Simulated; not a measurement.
# H_i (bond centre, by S) in MgS (F-43m), charge 0, part 2 of 2

How does the lattice of MgS (F-43m) respond to H_i (bond centre, by S) at charge 0, and which states lie at the filling edge? The model is a cell of 72 host atoms with 1 H put in.

Plane-wave PAW DFT, PBEsol; relaxation and single points of a defect supercell.

So far: The structure; Relaxing the atoms, PBEsol.

## 2. Relaxing the atoms, PBEsol (continued)

Level of this step: plane-wave PAW DFT, PBEsol; relaxation of all atoms of a defect supercell.

The steps of the relaxation:

```tsv
step	energy less that of the first step (eV)	largest force component (eV/Å)
1	0.0000	6.9734
2	-2.4985	3.9005
3	-3.8890	1.1934
4	-4.2365	0.1735
5	-4.2646	0.0757
6	-4.2772	0.0655
7	-4.2795	0.0363
8	-4.2804	0.0234
9	-4.2807	0.0051
```

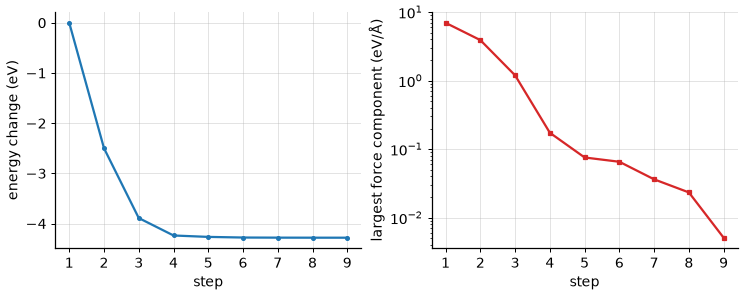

Energy and largest force along the relaxation.

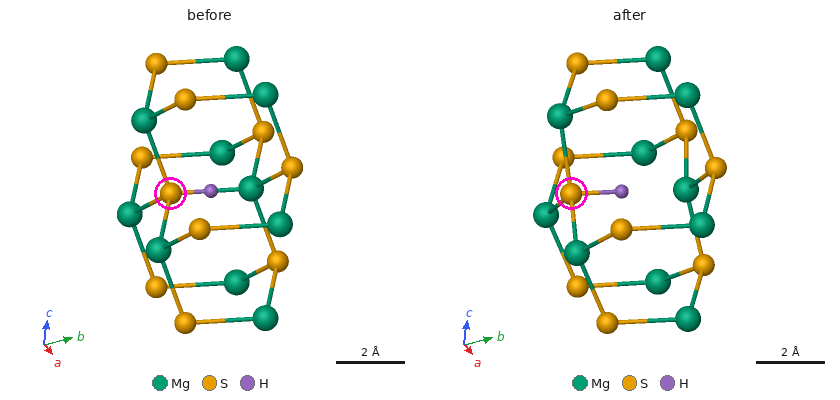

Before and after: the atoms that start within 5 Å of the centre. S38, which moves most, is ringed if it is among them.

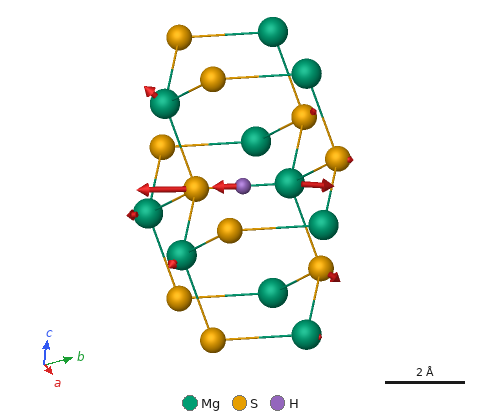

Displacements in the relaxation from the typed sites near the centre, exaggerated, the mean shift taken out; the longest in the cell stands for 0.63 Å.

The atoms that moved most (Å, from the sites as typed, ahead of the random displacement, the mean shift of all atoms taken out):

```tsv
atom	dx	dy	dz	length
S38	-0.342	0.377	-0.374	0.632
Mg45	0.197	-0.271	0.261	0.425
H73	-0.179	0.159	-0.198	0.311
Mg39	0.027	0.145	-0.148	0.209
S44	-0.006	-0.126	0.128	0.180
Mg37	-0.094	-0.009	-0.118	0.151
S32	-0.021	0.101	-0.108	0.149
Mg27	0.027	-0.097	0.104	0.144
```

The largest force component ends at 0.0051 eV/Å, within the tolerance of 0.02 eV/Å. The energy fell by 4.28 eV, counted from the randomly displaced start.

Neighbours of H73 at the end:

```tsv
atom	distance (Å)
S38	1.546
Mg45	1.955
Mg37	3.010
Mg61	3.044
Mg39	3.089
S22	3.353
S46	3.374
S44	3.471
```

## 3. Levels and charges at this geometry

This run also reports how far each state near the gap is spread, and the spin density at the nuclei.

q0_M1.point/input.yaml reads:

```yaml
crystal:
  checkpoint: "../q0_M1.relax.run"
  host: checkpoint
basis:
  ecutwfc: 420
  xc_grid: 2
hamiltonian:
  xc: pbesol
kpoints:
  mp_grid: { grid: [1, 1, 1] }
magnetization:
  spin_polarized: true
  initial_magnetization: 1
  spin_locking: { lock_magnetization: hard }
scf:
  occupations: { method: fixed }
  max_iter: 60
output:
  forces: true
  eigenvalues: true
  charged_corrections:
    epsilon: 4.14
    static_epsilon: 6.69
    defect_position: [0.375, 0.541667, 0.53125]
  eigenstates: { localisation: true }
  populations: true
  efg: {}
checkpoint:
  read: "../q0_M1.relax.run"
  write: "../q0_M1.point.run"
  compress: false
  write_wavefunctions: false
  write_every: 100000
```

The run is started by

```bash
> dft run input.yaml --threads 4 --pin off --max-ram 6594MiB --backend cpu --events-out ev --progress --plain --runs-dir out
```

Numbers of over 12 decimals in the logs are rounded to 6 here.

The log of the run:

```text
[...]
crystal.checkpoint: the structure is that of <dir>, a `relax` run, at its step 9: its result, under pbesol at a charge of 0 e; 73 atoms read, 0 with a starting moment; crystal.structure_sha256 for this input is
[...]
Crystal: 73 atoms, lattice volume = 1624.580 Å³
Basis set: ecut = 420 eV, 31637 PW (Γ), exchange–correlation on 162×162×216 points (8 copies of the dense FFT grid, shifted against one another)
Bands: 362, of which v1, the nominal top of the filled ones, is band 289 counted from 1 (288 counted from 0)
Symmetry: 1 space group operations
[...]
k-points: 1
[...]
Stability of the state it starts from, as read at its close in the collinear treatment: not read negative (Ritz values of 1 − χ₀K, real part plus size of imaginary part, from 1.1 to 1.3, by its mixing steps under no symmetry); [...]
Starting moments: Σ|m| = 1 μB on 73 of 73 sites; this step starts from the density that it was given
[...]
SCF iter   1: F=—  HF=-100802.733316 eV  |F-HF|=—  |Δ(HF+E_count)|=         —  Δρ=1.34e-7 (↑1.34e-7 ↓1.16e-7)  dr2=1.46e-9  dr2_m=4.40e-11  M=1.000 μB ∫|m|=1.073 μB  β_m=0.30  ethr=1.00e-12  ⟨swp⟩=4.0  Hψ=1774  notcnv=0
[...]
SCF iter   2: F=-100802.733316 eV  HF=-100802.733316 eV  |F-HF|=7.13e-10  |Δ(HF+E_count)|=  4.80e-10  Δρ=1.02e-7 (↑1.02e-7 ↓9.00e-8)  dr2=8.92e-10  dr2_m=2.33e-11  M=1.000 μB ∫|m|=1.073 μB  ethr=1.00e-12  ⟨swp⟩=2.0  Hψ=842  notcnv=0
SCF 1 converged in 2 iterations: F = -100802.733316 eV  dr2 = 8.92e-10
[...]
SCF converged after 2 iterations
[...]
Magnetization: 1.0000 μB (289.0000 up, 288.0000 down)
Absolute magnetization: 1.0732 μB (∫|ρ↑−ρ↓|, with the PAW one-centre terms)
[...]
Per-site moments (μB) at R_I (Å): [(0.000427193, 1.008171), (0.000724723, 1.008377), (0.000507573, 1.008052), [... 70 left out ...]
Free energy (F): -100802.733316 eV
[...]
Internal energy: -100802.733316 eV  (E = F + TS)
E sigma→0 (E₀):  -100802.733316 eV
Fermi energy:    5.969269 (↑ 5.969269, ↓ 3.142950) eV
[...]
--- Forces (eV/Å), atoms counted from 1 ---
  atom   1  Mg    -0.00018102     0.00036899    -0.00079412
  atom   2  S      0.00072130     0.00003887     0.00150592
  [... 19 atoms left out ...]
  atom  22  S      0.00171033     0.00053959     0.00148653
  [... 13 atoms left out ...]
  atom  36  S     -0.00046103    -0.00094440    -0.00001743
  atom  37  Mg     0.00069867    -0.00111616     0.00277864
  atom  38  S      0.00004182     0.00339534     0.00114316
  atom  39  Mg    -0.00381788    -0.00316216     0.00130124
  [... 4 atoms left out ...]
  atom  44  S      0.00030035     0.00077638     0.00051002
  atom  45  Mg    -0.00094829    -0.00006537    -0.00208590
  atom  46  S      0.00074247     0.00136976     0.00019765
  [... 14 atoms left out ...]
  atom  61  Mg    -0.00116561    -0.00167253    -0.00295034
  [... 11 atoms left out ...]
  atom  73  H      0.00510696    -0.00392123     0.00450297
  max |Σ_I F_I| component: 2.20e-5 eV/Å
--- PAW observables at the nuclei: V_zz in 10²¹ V/m², potentials from the cell's mean, atoms counted from 1 ---
  [... 42 lines on atoms farther from the defect left out ...]
  atom  22  S  V_zz =    +1.527594   η = 0.7831   by run symmetry: allowed
            electrostatic potential = -1630.762943 V   contact ρ = 19696.521688 e/Å³   contact ρ_s (e/Å³): all electrons +0.854683, valence +0.844071
  [... 26 lines on atoms farther from the defect left out ...]
  atom  36  S  V_zz =    +0.616126   η = 0.4467   by run symmetry: allowed
[...]
atom  37  Mg V_zz =    -0.750444   η = 0.9710   by run symmetry: allowed
[...]
atom  38  S  V_zz =   +11.058672   η = 0.0625   by run symmetry: allowed
[...]
atom  39  Mg V_zz =    +0.807014   η = 0.6890   by run symmetry: allowed
[...]
atom  44  S  V_zz =    +0.801306   η = 0.3596   by run symmetry: allowed
[...]
atom  45  Mg V_zz =    +1.291969   η = 0.0209   by run symmetry: allowed
[...]
atom  46  S  V_zz =    -1.336437   η = 0.8976   by run symmetry: allowed
[...]
atom  61  Mg V_zz =    +0.766882   η = 0.9411   by run symmetry: allowed
[...]
atom  73  H  V_zz =    +1.016404   η = 0.0008   by run symmetry: allowed
[...]
--- Band table (eV) ---
[...]
--- Löwdin populations: 73 sites ---
  site symbol       q [e]    m [muB]
     0     Mg      8.5917     0.0021
     1      S      7.2881     0.0015
  [... 19 atoms left out ...]
    21      S      7.2878     0.0203
  [... 13 atoms left out ...]
    35      S      7.2861     0.0011
    36     Mg      8.5870     0.0038
    37      S      6.8847     0.2837
    38     Mg      8.5843     0.0018
  [... 4 atoms left out ...]
    43      S      7.2876     0.0217
    44     Mg      8.6695     0.1189
    45      S      7.2886     0.0195
  [... 14 atoms left out ...]
    60     Mg      8.5868     0.0034
  [... 11 atoms left out ...]
    72      H      1.1747     0.2440
  spilling = 0.007755 (of n_electrons = 577.000000)
```

The job ended after 25 s (4 threads of Arm Neoverse V2, shared host; peak memory 3.1 GiB).

From eigenstates.tsv, first k-point; energies on the run's zero. The participation number counts the atoms that a state is spread over, of 73; bands count from 0.

```tsv
spin	band	energy (eV)	occupation	participation	largest share on	share
down	282	2.965	1.00	35.5	S32	0.06
down	283	2.971	1.00	41.9	S30	0.05
down	284	2.986	1.00	24.3	S54	0.11
down	285	3.136	1.00	44.8	S30	0.03
down	286	3.137	1.00	45.5	S54	0.03
down	287	3.143	1.00	43.0	S48	0.04
down	288	6.387	0.00	54.2	H73	0.06
down	289	6.953	0.00	7.8	H73	0.24
down	290	7.485	0.00	47.1	Mg45	0.06
down	291	7.534	0.00	54.8	Mg37	0.03
down	292	7.553	0.00	57.1	Mg61	0.04
up	283	2.966	1.00	38.2	S64	0.05
up	284	2.975	1.00	25.9	S54	0.11
up	285	3.131	1.00	44.3	S32	0.03
up	286	3.132	1.00	45.1	S70	0.03
up	287	3.140	1.00	42.3	S50	0.04
up	288	5.969	1.00	6.5	H73	0.27
up	289	6.575	0.00	53.3	S38	0.06
up	290	7.473	0.00	46.1	Mg45	0.07
up	291	7.516	0.00	55.0	Mg37	0.03
up	292	7.535	0.00	57.8	Mg61	0.04
up	293	7.570	0.00	60.8	Mg67	0.03
```

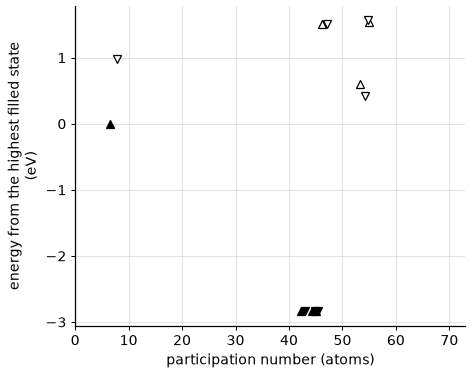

States next to the filling edge at the first k-point: energy against spread. Filled marks are occupied, open marks empty; triangles up and down are the spins.

Under PBEsol at the zone centre alone, the highest filled state is spin up, spread over 6 of 73 atoms, and the lowest empty one, 0.42 eV above it, is spin down, spread over 54 of 73 atoms.

Löwdin populations of the atoms near the centre, and their excess over far atoms of the same element, which can also hold differences between inequivalent host sites (the log counts sites from 0):

```tsv
atom	distance from the centre (Å)	electrons	excess
H73	0.31	1.175	-
Mg45	1.64	8.670	0.077
S38	1.86	6.885	-0.404
S46	3.15	7.289	0.000
S22	3.15	7.288	-0.001
Mg37	3.22	8.587	-0.005
Mg61	3.23	8.587	-0.006
S44	3.25	7.288	-0.001
```

The largest moments in the atoms' spheres: H73 0.09, S38 0.07, Mg45 0.03, S44 0.01, S22 0.01, S46 0.01 μB.

Isotropic hyperfine couplings from the contact spin densities (Fermi contact term with core polarisation, no dipolar part), the largest:

```tsv
atom	isotope	distance from the centre (Å)	contact spin density (e/Å³)	A (MHz)
H73	1H	0.31	0.304	201.1
S38	33S	1.86	2.81	143.0
Mg45	25Mg	1.64	1.96	-79.6
S22	33S	3.15	0.855	43.5
S46	33S	3.15	0.833	42.4
S44	33S	3.25	0.679	34.6
S54	33S	5.12	0.579	29.5
S30	33S	5.12	0.565	28.7
S32	33S	5.20	0.379	19.3
S26	33S	7.11	0.266	13.5
```

From the caveats of place-levels on the PBEsol run of this state at the zone centre alone, each cut to its opening words:

- charge 0 (1 μB): its only k-point is the zone centre, where a defect's energies can be off by tenths of an eV or more
- charge 0 (1 μB): its displacements don't fall off away from the defect: farther atoms stand 0.025 Å off the host's places

## 4. What came out

- charge: 0
- total moment: 1.00 μB, locked in the input
- energy gained in the first finished relaxation of this state as set up: 4.28 eV, from the start as set up
- largest displacement from the places given at the start: 0.63 Å
- neighbours of H73: S 1.55, Mg 1.96, Mg 3.01, Mg 3.04, Mg 3.09, S 3.35, S 3.37 Å
- highest filled state at the first k-point: spin up, spread over 6 of 73 atoms
- lowest empty state at the first k-point: 0.42 eV above it, spin down, spread over 54 of 73 atoms
- largest contact hyperfine coupling: 201 MHz (1H, H73)

What this shows: At charge 0 the cell relaxes by 4.28 eV from its start (a figure that depends in part on that start) in its first finished relaxation; after the last one (PBEsol) atoms stand up to 0.63 Å from the places given at the start; at the first k-point the highest filled state is spread over 6 of 73 atoms and the lowest empty one lies 0.42 eV above it. place-levels (PBEsol) holds charge 0 at 1 μB, and puts (+1/0) at 2.90 eV (no change of the lowest state) and (0/−1) at 0.71 eV (no change of the lowest state) above the valence top, with a gap of 3.31 eV. The energy fell by 4.281 eV from the randomly displaced start; against the sites as typed, S38 ends farthest off, by 0.63 Å, once the mean shift is taken out. Limits: sampling at the zone centre alone can move energies of charged and open-shell states by tenths of an eV or more in cells of this size; PBEsol makes the gap too small and tends to spread out bound carriers.

[Logs are printed without paths, hosts, clocks, repeated set-up lines and the standing remarks that a program may print on its own settings, such as how far it seeks lower states.]

[Hosts, paths, dates, database ids (printed as entryN), source tags and the programs' standing remarks are cut or masked in the printed files.]

[A defect's name tells the site on which it was built; relaxed atoms can leave that site.]

[For some hosts the program warned that the k-mesh of the response run may be too coarse for force constants and the static dielectric constant; such warnings are not shown here.]
